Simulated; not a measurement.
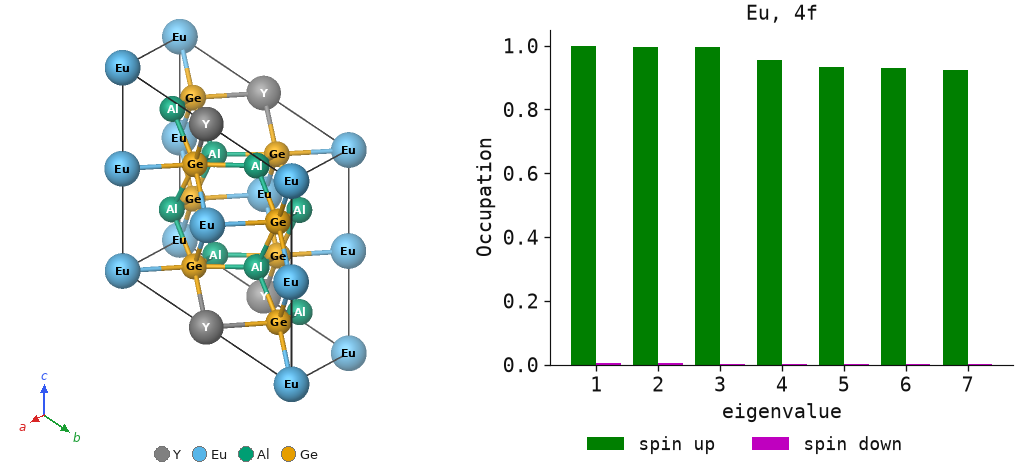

Eigenvalues of the local occupation matrix of the f shell (Löwdin-orthogonalised atomic projectors). The structure is drawn too.

System: Eu₃YAl₈Ge₈ (alloy), 20 atoms in the cell.

Computed with an electronic-structure code: DFT PBE, scalar-relativistic, plane waves, PAW, spin-polarised, one k point, Γ, 420 eV cutoff, Gaussian smearing of 0.05 eV.

### How many states of the shell are filled, counting eigenvalues over 0.6?

Counting eigenvalues over 0.6 as filled, Eu has 7 filled f states (f⁷), 7 up and 0 down; the eigenvalues sum to 6.8.

The run may have settled in a state above the lowest, so this need not be the ground state. The atoms aren't at rest in this cell (largest force 0.7 eV/Å), so the relaxed material can differ. The k mesh is coarse for this system. Spin-orbit coupling is left out, which matters for Eu.

The PBE single point behind this (20 atoms in its input) took 4.7 s of wall time on 8 threads of Arm Neoverse V1, with a peak memory of 0.81 GiB. The host was shared, so the time is rough. The program was a development build.
